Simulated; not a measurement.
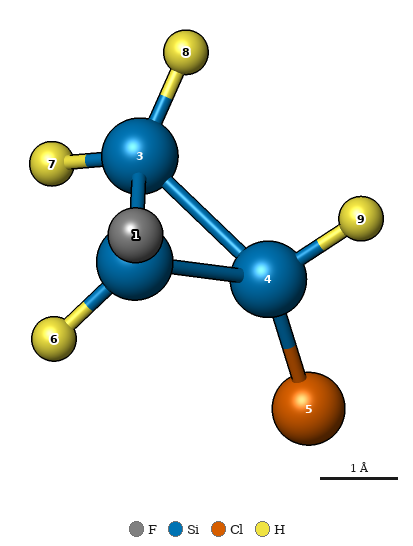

*The input geometry (ball-and-stick view, seen at a tilt; atoms are numbered from 1 in the order of the input).*

## Molecular dynamics of Si3H4ClF (part 1 of 2)

The run: molecular dynamics of Si3H4ClF, SMILES F[SiH]1[SiH2][SiH]1Cl. Method and program: RKS PBE-d3bj/6-31G*.

The geometry comes from this level: PBE0-D4/def2-TZVP. Figures and captions count atoms from 1; the log counts them from 0 in places.

The input:
```yaml
crystal:
  periodic: [false, false, false]
  atoms:
    - {symbol: F, position_ang: [-1.265761, -0.360081, 2.442421]}
    - {symbol: Si, position_ang: [-0.429296, 0.290544, 1.245033]}
    - {symbol: Si, position_ang: [1.244899, -0.600661, -0.109842]}
    - {symbol: Si, position_ang: [-0.791570, 0.194580, -1.007771]}
    - {symbol: Cl, position_ang: [-1.180158, 1.774161, -2.259398]}
    - {symbol: H, position_ang: [0.055374, 1.636797, 1.644173]}
    - {symbol: H, position_ang: [2.560320, 0.087727, -0.072965]}
    - {symbol: H, position_ang: [1.390174, -2.048515, -0.408635]}
    - {symbol: H, position_ang: [-1.495381, -1.020753, -1.490115]}
basis:
  gaussian: {orbitals: "6-31G*"}
hamiltonian: {xc: {name: PBE}, dispersion: d3bj}
md: {timestep: 0.5 fs, n_steps: 20, ensemble: nvt_nose_hoover, temperature: 500, initial_velocities: maxwell_boltzmann, seed: 426}
```

Machine: 4 threads of Arm Neoverse V2, 23 GiB of memory available, shared host.

Command:
```bash
dft run in.yaml --threads 4 --pin off --events-out ev --progress --plain --max-ram 10444MiB
```

Log:
```
Functional definition: PBE
  name "PBE"
  cite "Perdew, Burke & Ernzerhof, Phys. Rev. Lett. 77, 3865 (1996) doi:10.1103/PhysRevLett.77.3865"
  parent pbe
  parameter kappa = 0.804
  parameter beta = 0.06672455060314922
  exchange = pbe_x(kappa = kappa, mu = beta*pi^2/3)
  correlation = pbe_c(beta = beta)
1141 factors; their error is unknown
mean field evaluation 1: about -38915.2709 eV, gradient 3.0e1 eV
mean field evaluation 2: about -38912.4356 eV, gradient 5.5e1 eV
mean field evaluation 4: about -38917.2953 eV, gradient 2.4e0 eV
mean field evaluation 8: about -38917.3154 eV, gradient 4.0e-2 eV
mean field evaluation 16: about -38917.2015 eV, gradient 3.8e-5 eV
mean field -38917.20145942 eV, -1430.1807746070 hartree, gradient 3.8e-5 eV, S^2 0.000000; 0 other end points of the search recorded, 0 dependent functions left out
the calculation of the forces begins
reference -38917.20150168 eV, -1430.1807761601 hartree; 36, 36 occupied and 63, 63 virtual orbitals, 1141 factors
md step     0: t =     0.00 fs  T =   500.0 K  F+E_penalty+E_count = -38917.46811517 eV  E_kin = 0.452410 eV  conserved = -38917.01570517 eV  (27 SCF iters)
these checks for a lower state are left out or cut short: starts, cluster_reference, orbital_swaps, neighbouring_geometries, increment
1141 factors; their error is unknown
mean field -38917.19708584 eV, -1430.1806138809 hartree, gradient 1.0e-5 eV, S^2 0.000000; 0 other end points of the search recorded, 0 dependent functions left out
[... from here on the field's lines of each further geometry are left out, up to the last ...]
md step     1: t =     0.50 fs  T =   495.3 K  F+E_penalty+E_count = -38917.46362769 eV  E_kin = 0.448145 eV  conserved = -38917.01548262 eV  (31 SCF iters)
md step     2: t =     1.00 fs  T =   470.8 K  F+E_penalty+E_count = -38917.44105826 eV  E_kin = 0.425958 eV  conserved = -38917.01510017 eV  (31 SCF iters)
md step     3: t =     1.50 fs  T =   432.4 K  F+E_penalty+E_count = -38917.40588479 eV  E_kin = 0.391236 eV  conserved = -38917.01465116 eV  (31 SCF iters)
md step     4: t =     2.00 fs  T =   387.4 K  F+E_penalty+E_count = -38917.36477111 eV  E_kin = 0.350558 eV  conserved = -38917.01421903 eV  (31 SCF iters)
md step     5: t =     2.50 fs  T =   343.0 K  F+E_penalty+E_count = -38917.32424309 eV  E_kin = 0.310386 eV  conserved = -38917.01387057 eV  (31 SCF iters)
md step     6: t =     3.00 fs  T =   305.1 K  F+E_penalty+E_count = -38917.28963837 eV  E_kin = 0.276017 eV  conserved = -38917.01364490 eV  (31 SCF iters)
md step     7: t =     3.50 fs  T =   277.3 K  F+E_penalty+E_count = -38917.26446312 eV  E_kin = 0.250951 eV  conserved = -38917.01355081 eV  (31 SCF iters)
md step     8: t =     4.00 fs  T =   261.6 K  F+E_penalty+E_count = -38917.25021718 eV  E_kin = 0.236706 eV  conserved = -38917.01356928 eV  (31 SCF iters)
md step     9: t =     4.50 fs  T =   257.6 K  F+E_penalty+E_count = -38917.24665139 eV  E_kin = 0.233069 eV  conserved = -38917.01366434 eV  (31 SCF iters)
md step    10: t =     5.00 fs  T =   263.7 K  F+E_penalty+E_count = -38917.25229778 eV  E_kin = 0.238614 eV  conserved = -38917.01379601 eV  (31 SCF iters)
md step    11: t =     5.50 fs  T =   277.7 K  F+E_penalty+E_count = -38917.26506109 eV  E_kin = 0.251274 eV  conserved = -38917.01393625 eV  (31 SCF iters)
md step    12: t =     6.00 fs  T =   297.1 K  F+E_penalty+E_count = -38917.28266839 eV  E_kin = 0.268791 eV  conserved = -38917.01407170 eV  (31 SCF iters)
md step    13: t =     6.50 fs  T =   319.3 K  F+E_penalty+E_count = -38917.30289108 eV  E_kin = 0.288934 eV  conserved = -38917.01420508 eV  (31 SCF iters)
md step    14: t =     7.00 fs  T =   342.1 K  F+E_penalty+E_count = -38917.32353860 eV  E_kin = 0.309502 eV  conserved = -38917.01434810 eV  (31 SCF iters)
md step    15: t =     7.50 fs  T =   362.7 K  F+E_penalty+E_count = -38917.34231952 eV  E_kin = 0.328191 eV  conserved = -38917.01451243 eV  (31 SCF iters)
md step    16: t =     8.00 fs  T =   378.5 K  F+E_penalty+E_count = -38917.35670314 eV  E_kin = 0.342466 eV  conserved = -38917.01470145 eV  (31 SCF iters)
md step    17: t =     8.50 fs  T =   386.3 K  F+E_penalty+E_count = -38917.36391473 eV  E_kin = 0.349567 eV  conserved = -38917.01489979 eV  (29 SCF iters)
md step    18: t =     9.00 fs  T =   383.2 K  F+E_penalty+E_count = -38917.36119377 eV  E_kin = 0.346768 eV  conserved = -38917.01507058 eV  (31 SCF iters)
md step    19: t =     9.50 fs  T =   366.9 K  F+E_penalty+E_count = -38917.34638497 eV  E_kin = 0.331970 eV  conserved = -38917.01515313 eV  (31 SCF iters)
the calculation of the forces begins
reference -38917.05317166 eV, -1430.1753251326 hartree; 36, 36 occupied and 63, 63 virtual orbitals, 1141 factors
1141 factors; their error is unknown
mean field evaluation 192: about -38917.0531 eV, gradient 6.3e-4 eV
mean field -38917.05312948 eV, -1430.1753235822 hartree, gradient 1.0e-5 eV, S^2 0.000000; 1 other end points of the search recorded, 0 dependent functions left out
the calculation of the forces begins
reference -38917.05317166 eV, -1430.1753251326 hartree; 36, 36 occupied and 63, 63 virtual orbitals, 1141 factors
md step    20: t =    10.00 fs  T =   336.6 K  F+E_penalty+E_count = -38917.31885017 eV  E_kin = 0.304603 eV  conserved = -38917.01507822 eV  (29 SCF iters)
```

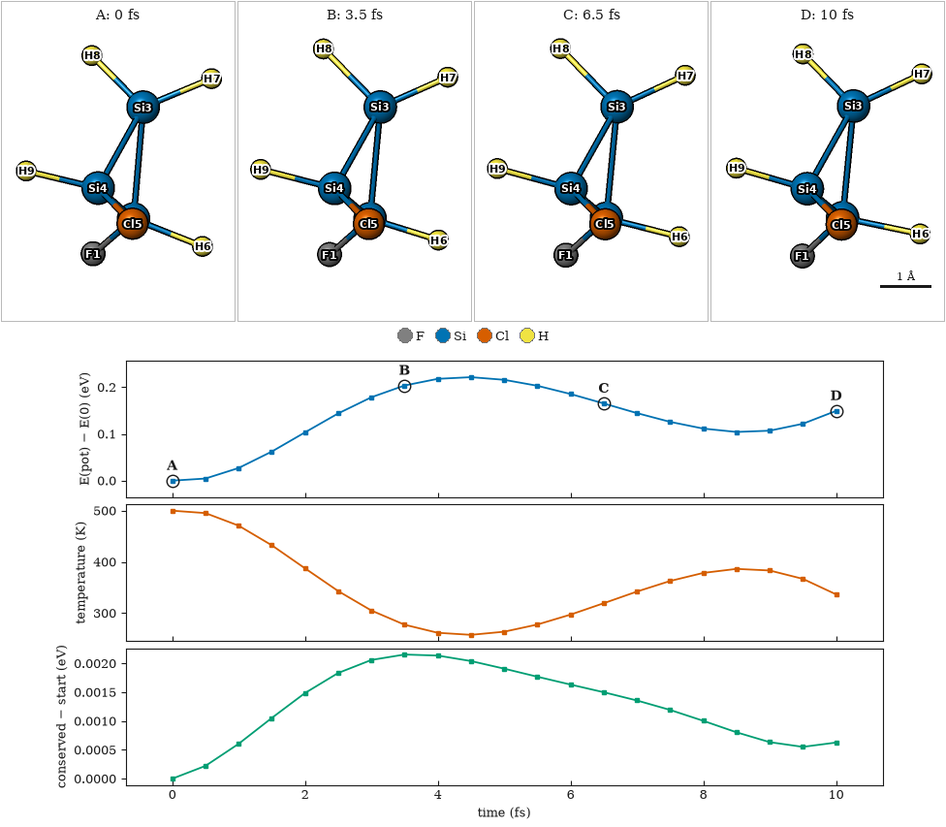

*Frames of the molecular dynamics (ball-and-stick, seen at an oblique angle) above the curves, on which the letters mark them.*

The trajectory kept here has 21 frames over 10 fs. The temperature starts at 500 K, ranges from 258 to 500 K and averages 338 K over the second half. The potential energy ends 0.149 eV above its first value. The conserved quantity stays within 0.0022 eV. After an unweighted best fit of the last frame on the first, the root-mean-square displacement is 0.14 Å, and H7 has moved furthest (0.27 Å).

```
Total energy: -38917.31889236 eV, -1430.1850901879 hartree
Atom 0 at    -1.297971    -0.345529     2.474868 Å, force     0.365175     0.430131    -0.336894 eV/Å
Atom 1 at    -0.418927     0.274892     1.221669 Å, force     0.284090     0.433918     0.511062 eV/Å
Atom 2 at     1.279352    -0.608102    -0.089641 Å, force     0.327542     0.630397     0.241054 eV/Å
Atom 3 at    -0.808873     0.205064    -1.027456 Å, force     0.712164    -0.190716     0.725784 eV/Å
Atom 4 at    -1.198344     1.779171    -2.256960 Å, force    -0.218518     0.641452    -0.543924 eV/Å
Atom 5 at     0.332096     1.644015     1.515136 Å, force    -0.782495    -0.895567    -0.054986 eV/Å
Atom 6 at     2.693448    -0.067090     0.174171 Å, force    -0.562490    -0.016812    -0.217616 eV/Å
Atom 7 at     1.413996    -1.991451    -0.536904 Å, force    -0.003798    -0.772537    -0.200225 eV/Å
Atom 8 at    -1.449130    -1.029370    -1.540637 Å, force    -0.121669    -0.260267    -0.124256 eV/Å
Dipole moment:     0.140428    -0.108773    -0.026122 e Å
```

Trajectory as extended XYZ (Å, eV, eV/Å), 21 frames, from step=0 to step=20:
```
9
Properties=species:S:1:pos:R:3:forces:R:3 step=0 time_fs=0.0 energy=-38917.46812 temperature=500.0
F    -1.2658   -0.3601    2.4424   -0.5797  -0.4709   0.8429
Si   -0.4293    0.2905    1.2450    0.3793   0.2365  -0.6480
Si    1.2449   -0.6007   -0.1098   -0.0586   0.0324   0.0138
Si   -0.7916    0.1946   -1.0078    0.0942  -0.1710   0.2501
Cl   -1.1802    1.7742   -2.2594   -0.0982   0.4471  -0.3612
H     0.0554    1.6368    1.6442    0.1199   0.2903   0.0549
H     2.5603    0.0877   -0.0730    0.2359   0.1275   0.0079
H     1.3902   -2.0485   -0.4086    0.0388  -0.2601  -0.0588
H    -1.4954   -1.0208   -1.4901   -0.1315  -0.2318  -0.1015
9
Properties=species:S:1:pos:R:3:forces:R:3 step=1 time_fs=0.5 energy=-38917.46363 temperature=495.3
F    -1.2671   -0.3592    2.4435   -0.5385  -0.4213   0.7959
Si   -0.4287    0.2902    1.2443    0.2537  -0.0656  -0.6946
Si    1.2466   -0.5998   -0.1085   -0.0995  -0.5007  -0.1036
Si   -0.7925    0.1957   -1.0090    0.0736  -0.3107   0.2466
Cl   -1.1810    1.7740   -2.2590   -0.1097   0.4744  -0.3829
H     0.0651    1.6205    1.6316    0.1963   0.5413   0.1432
H     2.5633    0.0765   -0.0595    0.3023   0.1689   0.0036
H     1.3947   -2.0746   -0.4226   -0.0163   0.2295   0.0478
H    -1.4968   -1.0274   -1.4949   -0.0619  -0.1158  -0.0560
9
Properties=species:S:1:pos:R:3:forces:R:3 step=2 time_fs=1.0 energy=-38917.44106 temperature=470.8
F    -1.2685   -0.3584    2.4447   -0.4937  -0.3689   0.7442
Si   -0.4281    0.2899    1.2434    0.1252  -0.3561  -0.7296
Si    1.2483   -0.5989   -0.1072   -0.1318  -0.9536  -0.2112
Si   -0.7934    0.1969   -1.0102    0.0520  -0.4498   0.2406
Cl   -1.1818    1.7739   -2.2586   -0.1208   0.5004  -0.4037
H     0.0753    1.6055    1.6195    0.2721   0.7783   0.2255
H     2.5670    0.0657   -0.0461    0.3532   0.2009  -0.0002
H     1.3992   -2.1001   -0.4365   -0.0636   0.6476   0.1444
H    -1.4983   -1.0344   -1.4998    0.0073   0.0012  -0.0100
9
Properties=species:S:1:pos:R:3:forces:R:3 step=3 time_fs=1.5 energy=-38917.40589 temperature=432.4
F    -1.2699   -0.3577    2.4460   -0.4458  -0.3146   0.6884
Si   -0.4275    0.2896    1.2425    0.0014  -0.6173  -0.7491
Si    1.2500   -0.5981   -0.1059   -0.1518  -1.3219  -0.3059
Si   -0.7944    0.1980   -1.0113    0.0319  -0.5828   0.2339
Cl   -1.1826    1.7739   -2.2582   -0.1314   0.5250  -0.4234
H     0.0862    1.5924    1.6078    0.3405   0.9845   0.2969
H     2.5715    0.0554   -0.0326    0.3850   0.2222  -0.0041
H     1.4036   -2.1240   -0.4500   -0.1029   0.9910   0.2288
H    -1.4998   -1.0414   -1.5047    0.0731   0.1139   0.0346
9
Properties=species:S:1:pos:R:3:forces:R:3 step=4 time_fs=2.0 energy=-38917.36477 temperature=387.4
F    -1.2714   -0.3570    2.4474   -0.3957  -0.2589   0.6295
Si   -0.4269    0.2892    1.2416   -0.1092  -0.8319  -0.7496
Si    1.2516   -0.5975   -0.1046   -0.1563  -1.6086  -0.3863
Si   -0.7953    0.1990   -1.0125    0.0155  -0.7051   0.2282
Cl   -1.1834    1.7739   -2.2578   -0.1416   0.5479  -0.4420
H     0.0979    1.5816    1.5969    0.3938   1.1427   0.3527
H     2.5770    0.0456   -0.0192    0.3949   0.2325  -0.0085
H     1.4077   -2.1456   -0.4630   -0.1347   1.2634   0.3001
H    -1.5011   -1.0480   -1.5095    0.1332   0.2181   0.0759
9
Properties=species:S:1:pos:R:3:forces:R:3 step=5 time_fs=2.5 energy=-38917.32424 temperature=343.0
F    -1.2730   -0.3563    2.4488   -0.3440  -0.2028   0.5683
Si   -0.4263    0.2887    1.2406   -0.1986  -0.9849  -0.7286
Si    1.2533   -0.5970   -0.1033   -0.1435  -1.8210  -0.4519
Si   -0.7962    0.2000   -1.0136    0.0045  -0.8129   0.2248
Cl   -1.1843    1.7739   -2.2575   -0.1512   0.5689  -0.4593
H     0.1105    1.5736    1.5868    0.4247   1.2388   0.3894
H     2.5834    0.0363   -0.0058    0.3820   0.2317  -0.0142
H     1.4114   -2.1642   -0.4753   -0.1597   1.4718   0.3589
H    -1.5021   -1.0542   -1.5142    0.1857   0.3104   0.1126
```

Cost: the run behind this (9 atoms in its input) needed 25 s of wall time on 4 threads of Arm Neoverse V2. The machine was shared, so the time is rough. The program was a development build.
